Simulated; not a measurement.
# The crystal structure of Zn₂SeS

Zn₂SeS, trigonal, space group R3m (No. 160), with a = 3.860 Å and c = 18.936 Å. Cell and atoms were relaxed with PBEsol with D4 dispersion.

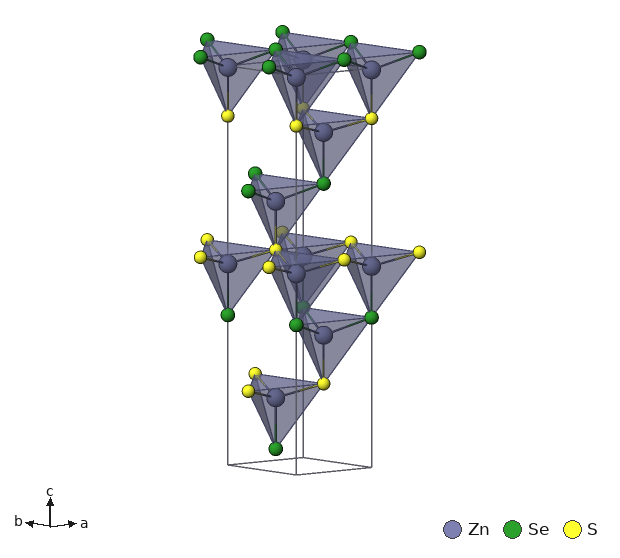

The Zn atoms sit inside the shaded polyhedra. The frame is the conventional cell. Atoms beyond the cell are drawn where they complete the neighbours of those inside.

Of the 6 Zn atoms in the cell, 3 have three Se and one S neighbours, 2.30–2.40 Å away, at the corners of a tetrahedron. The other 3 have three S and one Se neighbours, 2.34–2.43 Å away, at the corners of a tetrahedron. Each Se is bound to four Zn. Each S is bound to four Zn. The bonds link all atoms into one three-dimensional net.

With 3 formula units in a cell of 244.3 Å³ the density is 4.93 g/cm³. The run says nothing on whether this crystal structure is the stable one.

Cost of the run (cell relaxation, PBEsol+D4, Zn2SeS, 4 atoms, k-mesh 9×9×9, cutoff 420 eV): 20 s of wall time on 2 threads of Intel Xeon Platinum 8488C (Sapphire Rapids), shared host.
